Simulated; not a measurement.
# Photoemission and inverse photoemission of MoS₂

MoS₂ in the hexagonal space group P6₃/mmc; a = 3.169 Å and c = 12.324 Å. Calculated with the PBEsol functional (a plane-wave cutoff of 420 eV and 12 × 12 × 4 k-points); the density of states was taken on 18 × 18 × 4 k-points. Each shell's density of states is weighted with its atomic cross section and its angular factor (linearly polarised light, analyser at 30°) and broadened (Gaussian of 0.15 eV, Lorentzian of 0.05 eV growing by 0.03 eV per eV of depth). The inverse spectrum is the broadened density of empty states without matrix elements.

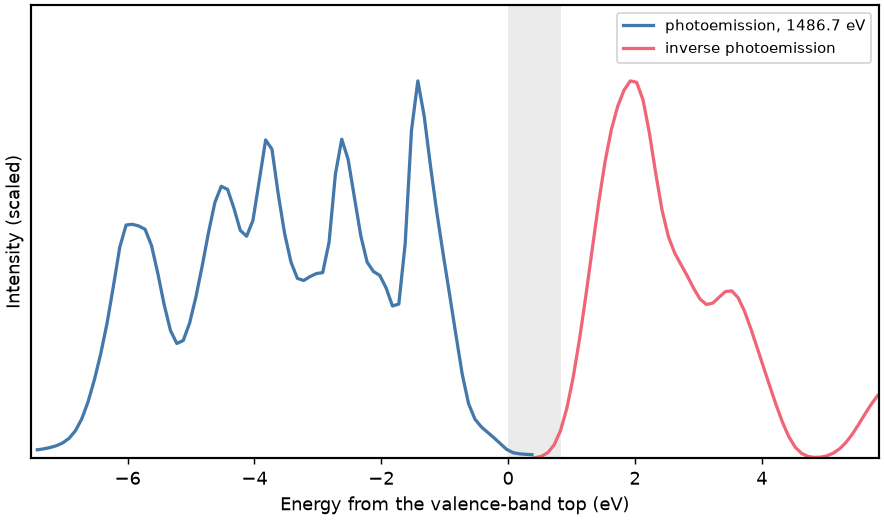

The levels leave a gap of 0.8 eV (shaded). Read at a tenth of each curve's maximum in the plot, the two spectra stand 1.4 eV apart: the photoemission edge lies 0.5 eV below the highest filled state. By the density of states the highest filled states are mainly Mo 4d (60 %) with S 3p (35 %); the lowest empty ones are mostly Mo 4d (61 %) with S 3p (32 %).

PBEsol as a rule gives too small a gap.

Measured cost: 20 s on 4 threads of Intel Xeon at 2.50GHz (Skylake/Cascade Lake), shared host (SCF and DOS, PBEsol, MoS2, 6 atoms, k-mesh 12×12×4, cutoff 420 eV, dense mesh 18×18×4).
